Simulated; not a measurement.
**Ta2C: single-point calculation**

- system: Ta2C (slab, 9 atoms in the cell)
- method: DFT, PBEsol, plane waves, PAW, no spin polarisation

The structure derives from an entry of the Crystallography Open Database.

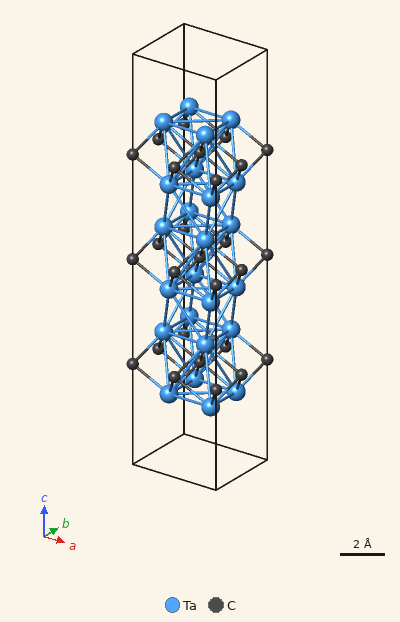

**Figure 1.** The structure (ball-and-stick view of the 2 × 2 repeat of the cell, with the vacuum cut short, seen slightly off an axis).

## Input
```yaml
crystal:
  lattice:
    - [3.1216111141, 0.0, 0.0]
    - [-1.5608055571, 2.7033945256, 0.0]
    - [0.0, 0.0, 27.4326749178]
  atoms:
    - { symbol: Ta, position: [0.6666666667, 0.3333333333, 0.2733965981] }
    - { symbol: C, position: [0.0, 0.0, 0.3191350929] }
    - { symbol: Ta, position: [0.3333333333, 0.6666666667, 0.3648735877] }
    - { symbol: Ta, position: [0.6666666667, 0.3333333333, 0.4542615052] }
    - { symbol: C, position: [0.0, 0.0, 0.5] }
    - { symbol: Ta, position: [0.3333333333, 0.6666666667, 0.5457384948] }
    - { symbol: Ta, position: [0.6666666667, 0.3333333333, 0.6351264123] }
    - { symbol: C, position: [0.0, 0.0, 0.6808649071] }
    - { symbol: Ta, position: [0.3333333333, 0.6666666667, 0.7266034019] }
basis:
  ecutwfc: 420
kpoints:
  mp_grid: { grid: [12, 12, 1] }
hamiltonian:
  xc: pbesol
scf:
  occupations: { method: gaussian, width: 0.1 }
output:
  forces: true
  eigenvalues: true
efield:
  axis: 3
  dipole_correction: true
  ramp_width: 0.04
```

Launched with:
```bash
dft run input.yaml --threads 2 --pin off --max-ram 5632MiB --backend cpu --events-out ev --progress --plain --runs-dir out
```

## Output
```
Engine: dft, aarch64-unknown-linux-gnu
Pseudopotentials: kind: paw
Pseudopotential: Ta, paw, valence charge 13, recommended cutoff 420 eV (normal), Ta.paw
Pseudopotential: C, paw, valence charge 4, recommended cutoff 420 eV (normal), C.paw
Functional definition: PBEsol
  exchange = pbesol_x
  correlation = pbesol_c
Crystal: 9 atoms, lattice volume = 231.503 Å³
Basis set: ecut = 420 eV, 4519 PW (Γ), exchange–correlation on 48×48×384 points (8 copies of the dense FFT grid, shifted against one another)
Bands: 54, of which v1, the nominal top of the filled ones, is band 45 counted from 1 (44 counted from 0)
Symmetry: 6 space group operations
k-points: 19 of 144 (time reversal used)
Non-local potential: Ta, projectors of the file, l = 0: 3, l = 1: 2, l = 2: 2, l = 3: 1
Non-local potential: C, projectors of the file, l = 0: 2, l = 1: 2, l = 2: 1
PAW form: soft (Blöchl's): semilocal exchange-correlation on the pseudo side does not see the compensation charge
PAW frozen core: Ta, regenerated for the run's functional, and the local potential with it (the file was generated under x = pbe(κ = 0.804, μ = 0.2195149727645171), c = pbe(β = 0.06672455060314922))
PAW frozen core: C, regenerated for the run's functional, and the local potential with it (the file was generated under x = pbe(κ = 0.804, μ = 0.2195149727645171), c = pbe(β = 0.06672455060314922))
PAW one-centre angular grid: Ta, 590 points (default); XC on 64 Gauss nodes
PAW one-centre angular grid: C, 110 points (default); XC on 64 Gauss nodes
Initial density: superposition of atomic densities (neutral atoms: chi_scale 0, normalization atom), corrected by the library's trained network
Initial wavefunctions: pseudopotential atomic-orbital guess
Functional: x = pbesol(κ = 0.804, μ = 0.12345679012345678), c = pbesol(β = 0.046)
SCF iter   1: F=—  HF=-59581.814520 eV  |F-HF|=—  |Δ(HF+E_count)|=         —  Δρ=8.73e-3  dr2=6.40e0  ethr=1.77e-3  p=-0.000 e·Å  D=-3.69e-14 V/Å  ΔV_dip=0.00 eV  dr2_dipole=2.30e-7  V_vac-E_F(+/−)=5.76/5.76 eV  ⟨swp⟩=7.9  Hψ=4907  notcnv=0
efield: sawtooth ramp at fractional position 0.9800 (placed from the atoms, in the widest stretch of the axis that holds none; the zero of the levels goes with the place), width 0.0400; the density the first Hamiltonian is built on has a dipole p = -0.000 e·Å; the dipole correction subtracts the counter field D = -3.69e-14 V/Å, which shifts the + side's vacuum level by +0.00 eV against the − side's; the planar-averaged density in the ramp window peaks in size at 1.1e-4 e/Å³
preconditioner: auto → LDOS  [metal: Δε(μ)=0.009 eV  Ē_g=6.349 eV  σ=0.100 eV  W_gap=0.05  n_scr=26 (ndim 8)  ℏωp=15.8 eV  f_vac=0.402  D(μ)=4.61/eV (n_scr^D=16)  β→1.0]
SCF iter   2: F=—  HF=-59581.640063 eV  |F-HF|=—  |Δ(HF+E_count)|=   1.74e-1  Δρ=3.78e-3  dr2=7.81e-2  ethr=1.77e-3  p=0.000 e·Å  D=1.91e-4 V/Å  ΔV_dip=-0.01 eV  dr2_dipole=1.59e-4  V_vac-E_F(+/−)=4.83/4.83 eV  ⟨swp⟩=3.2  Hψ=1461  notcnv=0  defer=42
SCF iter   3: F=—  HF=-59581.634925 eV  |F-HF|=—  |Δ(HF+E_count)|=   5.14e-3  Δρ=1.86e-3  dr2=2.09e-2  ethr=8.68e-5  p=0.000 e·Å  D=1.79e-5 V/Å  ΔV_dip=-0.00 eV  dr2_dipole=4.65e-6  V_vac-E_F(+/−)=4.96/4.96 eV  ⟨swp⟩=2.5  Hψ=1870  notcnv=0  defer=45
SCF iter   4: F=—  HF=-59581.631259 eV  |F-HF|=—  |Δ(HF+E_count)|=   3.67e-3  Δρ=7.32e-4  dr2=2.44e-3  ethr=2.32e-5  p=0.000 e·Å  D=2.10e-5 V/Å  ΔV_dip=-0.00 eV  dr2_dipole=9.99e-7  V_vac-E_F(+/−)=4.91/4.91 eV  ⟨swp⟩=2.9  Hψ=1916  notcnv=0  defer=45
SCF iter   5: F=—  HF=-59581.630860 eV  |F-HF|=—  |Δ(HF+E_count)|=   3.99e-4  Δρ=2.51e-4  dr2=2.46e-4  ethr=2.71e-6  p=0.000 e·Å  D=1.14e-5 V/Å  ΔV_dip=-0.00 eV  dr2_dipole=1.54e-7  V_vac-E_F(+/−)=4.90/4.90 eV  ⟨swp⟩=2.8  Hψ=1581  notcnv=0  defer=45
SCF iter   6: F=—  HF=-59581.630847 eV  |F-HF|=—  |Δ(HF+E_count)|=   1.28e-5  Δρ=9.40e-5  dr2=3.46e-5  ethr=2.73e-7  p=0.000 e·Å  D=3.40e-6 V/Å  ΔV_dip=-0.00 eV  dr2_dipole=3.40e-10  V_vac-E_F(+/−)=4.90/4.90 eV  ⟨swp⟩=2.2  Hψ=1415  notcnv=0  defer=45
SCF iter   7: F=—  HF=-59581.630858 eV  |F-HF|=—  |Δ(HF+E_count)|=   1.08e-5  Δρ=3.98e-5  dr2=4.94e-6  ethr=3.85e-8  p=0.000 e·Å  D=6.64e-7 V/Å  ΔV_dip=-0.00 eV  dr2_dipole=5.67e-10  V_vac-E_F(+/−)=4.89/4.89 eV  ⟨swp⟩=2.3  Hψ=1519  notcnv=0  defer=41
SCF iter   8: F=—  HF=-59581.630857 eV  |F-HF|=—  |Δ(HF+E_count)|=   1.62e-7  Δρ=1.01e-5  dr2=2.50e-7  ethr=5.49e-9  p=-0.000 e·Å  D=-4.65e-8 V/Å  ΔV_dip=0.00 eV  dr2_dipole=6.63e-10  V_vac-E_F(+/−)=4.89/4.89 eV  ⟨swp⟩=2.5  Hψ=1618  notcnv=0  defer=41
SCF iter   9: F=-59581.630858 eV  HF=-59581.630858 eV  |F-HF|=4.55e-8  |Δ(HF+E_count)|=   1.00e-7  Δρ=3.21e-6  dr2=2.40e-8  ethr=1.11e-10  p=-0.000 e·Å  D=-7.41e-8 V/Å  ΔV_dip=0.00 eV  dr2_dipole=6.74e-11  V_vac-E_F(+/−)=4.89/4.89 eV  ⟨swp⟩=16.3  Hψ=5435  notcnv=0
SCF 1 converged in 9 iterations: F = -59581.630858 eV  dr2 = 2.40e-8
  greatest PAW one-centre occupation: 1.000 electrons in one spin orbital (limit 2), on the Ta atom at site 5 (counted from 0), in its partial waves of l = 0
SCF converged after 9 iterations
Free energy (F): -59581.630858 eV
Harris-Foulkes:  -59581.630858 eV  (|F-HF|=4.55e-8)
Internal energy: -59581.606425 eV  (E = F + TS)
E sigma→0 (E₀):  -59581.618641 eV
Entropy (-TS):   -0.024433 eV (-2.715 meV/atom)
Fermi energy:    7.670445 eV
Dipole field:    D = 0.000010 V/Å  (p = 0.000013 e·Å, saw-weighted, corrected)
Work function:   Φ+ = 4.8918 eV   Φ− = 4.8920 eV
Levels:          The Fermi level and band energies are counted from a zero that moves with the ramp; work functions are not
--- Per-component energies (eV) ---
  E_band       = -1543.254991
  E_kinetic    = 2452.967008
  E_local      = -89427.482650  (includes V_loc(G=0)·N_el)
  E_nonlocal   = 179.553196
  E_hartree    = 43679.783207
  E_xc         = -1443.137065
  E_vxc        = -1398.259283  (∫ρ·V_xc dr)
  E_paw        = -49919.269905  (= ΣΔE_a)
  E_vpaw       = -709.616716  (= ΣTr[D̂ρ^β])
  E_aug_tail   = 0.000839  (compensation charges beyond the density's cutoff)
  E_efield     = 0.000000  (sawtooth field / dipole correction)
  E_vefield    = 0.000000  (∫n·V_field dr)
  E_ewald      = 34894.633765
  E_core_change = 1.345180  (= ΣΔE_core)
  E_smearing   = -0.024433  (= −TS)
  E_closure    = -0.000000  (closes the sum)
  Σ components = -59581.630858   (vs F -59581.630858, Δ=0.00e0)
--- Forces (eV/Å), atoms counted from 1 ---
  atom   1  Ta     0.00000000     0.00000000     1.03053611
  atom   2  C     -0.00000000    -0.00000000    -0.21222082
  atom   3  Ta    -0.00000000    -0.00000000    -0.69526537
  atom   4  Ta     0.00000000     0.00000000     0.46634874
  atom   5  C     -0.00000000    -0.00000000    -0.00000040
  atom   6  Ta    -0.00000000    -0.00000000    -0.46634893
  atom   7  Ta     0.00000000     0.00000000     0.69526480
  atom   8  C      0.00000000     0.00000000     0.21221974
  atom   9  Ta    -0.00000000    -0.00000000    -1.03053662
  max |Σ_I F_I| component: 2.75e-6 eV/Å
--- Band table (eV; the first three rows and the last of 19) ---
  k-point 0: bands = ["-60.3911", "-60.3911", "-60.1153", "-60.1139", "-60.0484", "-60.0187", "-27.2196", "-27.2112", "-26.9169", "-26.6977", "-26.5640", "-26.5640", "-26.5640", "-26.5640", "-26.4958", "-26.4081", "-26.4081", "-26.4019", "-26.4019", "-26.3340", "-26.3340", "-26.2924", "-26.2924", "-26.2755", "-5.1039", "-4.9633", "-4.7601", "0.2953", "0.6115", "0.8861", "3.9746", "3.9746", "4.0311", "4.0311", "4.1558", "4.1558", "4.8584", "5.3428", "5.9027", "6.6840", "7.0463", "7.2106", "7.5223", "7.5429", "7.5429", "7.7893", "7.7893", "8.1103", "8.1103", "8.9699", "8.9700", "9.4795", "9.4795", "10.1925"]
  k-point 1: bands = ["-60.3888", "-60.3888", "-60.1128", "-60.1115", "-60.0459", "-60.0170", "-27.2093", "-27.2024", "-26.9083", "-26.7030", "-26.6059", "-26.5966", "-26.5737", "-26.5737", "-26.5103", "-26.4478", "-26.4263", "-26.4181", "-26.4104", "-26.3716", "-26.3440", "-26.3202", "-26.2970", "-26.2733", "-4.9808", "-4.8562", "-4.6687", "0.4992", "0.8083", "1.0807", "3.5892", "3.6639", "3.7343", "3.9977", "4.0625", "4.1993", "5.1487", "5.4402", "5.9961", "6.5560", "6.9888", "7.1745", "7.3725", "7.4062", "7.6583", "7.6937", "7.7799", "7.9385", "8.2926", "8.6227", "8.7970", "9.3098", "9.3563", "10.0382"]
  k-point 2: bands = ["-60.3826", "-60.3826", "-60.1060", "-60.1050", "-60.0391", "-60.0126", "-27.1822", "-27.1788", "-26.8876", "-26.7490", "-26.7098", "-26.6618", "-26.6001", "-26.6000", "-26.5738", "-26.5481", "-26.5005", "-26.4527", "-26.4456", "-26.4335", "-26.3722", "-26.3695", "-26.3114", "-26.2801", "-4.6501", "-4.5689", "-4.4230", "1.0411", "1.3294", "1.6032", "2.7870", "2.9953", "3.1888", "4.0430", "4.1148", "4.2683", "5.2233", "5.4466", "6.0227", "6.3174", "6.6696", "6.7896", "6.8191", "6.9475", "7.3143", "8.0498", "8.2089", "8.2976", "8.4056", "8.7681", "8.9402", "9.1936", "9.3379", "9.8441"]
  k-point 18: bands = ["-60.3531", "-60.3531", "-60.0737", "-60.0737", "-59.9990", "-59.9990", "-27.0696", "-27.0696", "-26.9920", "-26.9905", "-26.9690", "-26.9690", "-26.8470", "-26.8142", "-26.8142", "-26.7927", "-26.7291", "-26.7291", "-26.7271", "-26.6261", "-26.5109", "-26.5109", "-26.3923", "-26.3923", "-3.3089", "-3.3025", "-3.2122", "2.1001", "2.1001", "2.2128", "2.2128", "2.3840", "2.3840", "3.6563", "3.7280", "3.8638", "5.4000", "5.8424", "6.0838", "6.0838", "6.3842", "6.3842", "7.0843", "7.0843", "7.4777", "7.5792", "9.6586", "9.9496", "9.9496", "10.2299", "10.2299", "10.6482", "10.6482", "10.7162"]
```

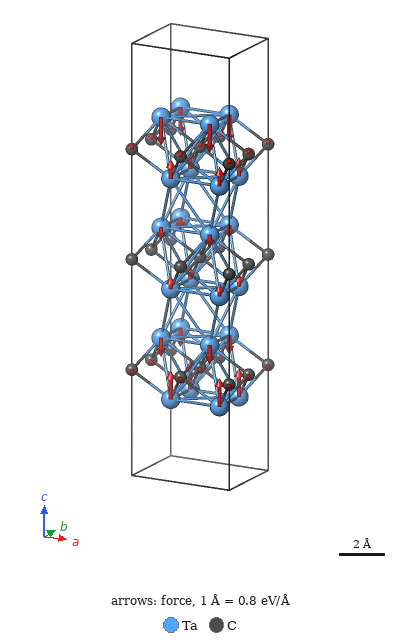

**Figure 2.** Forces on the atoms as red arrows (ball-and-stick view of the 2 × 2 repeat of the cell, with the vacuum cut short, seen slightly off an axis). The largest act on Ta1, Ta9 (1.03 eV/Å); Ta3, Ta7 (0.70 eV/Å); Ta4, Ta6 (0.47 eV/Å). Atoms are counted from 1 in the order of the input and aren't labelled in the picture. The geometry is not a stationary point of this energy.

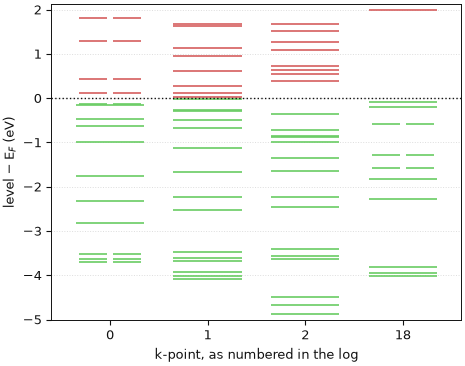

**Figure 3.** Kohn–Sham levels near the Fermi level (dotted) at the few k-points that the log prints; levels within 0.02 eV of each other stand side by side. The system is metallic on the full mesh.

## Results in brief

```json
{"quantity": "outcome", "value": "converged"}
{"quantity": "electrons treated", "value": "90"}
{"quantity": "free energy", "value": "−59581.6309 eV"}
{"quantity": "Fermi energy", "value": "7.670 eV"}
{"quantity": "gap on the k-point mesh", "value": "none (metallic)"}
{"quantity": "largest force (length of the vector)", "value": "1.031 eV/Å"}
{"quantity": "hardware", "value": "2 threads of Arm Neoverse V1, 24 GiB of memory available, shared host"}
{"quantity": "wall time", "value": "11 s (CPU time 23 s)"}
{"quantity": "peak memory", "value": "0.53 GiB"}
```

## Notes

Settings chosen away from the usual ones: hamiltonian.xc set to pbesol (from pbe). Spin–orbit coupling is left out, which matters for Ta.
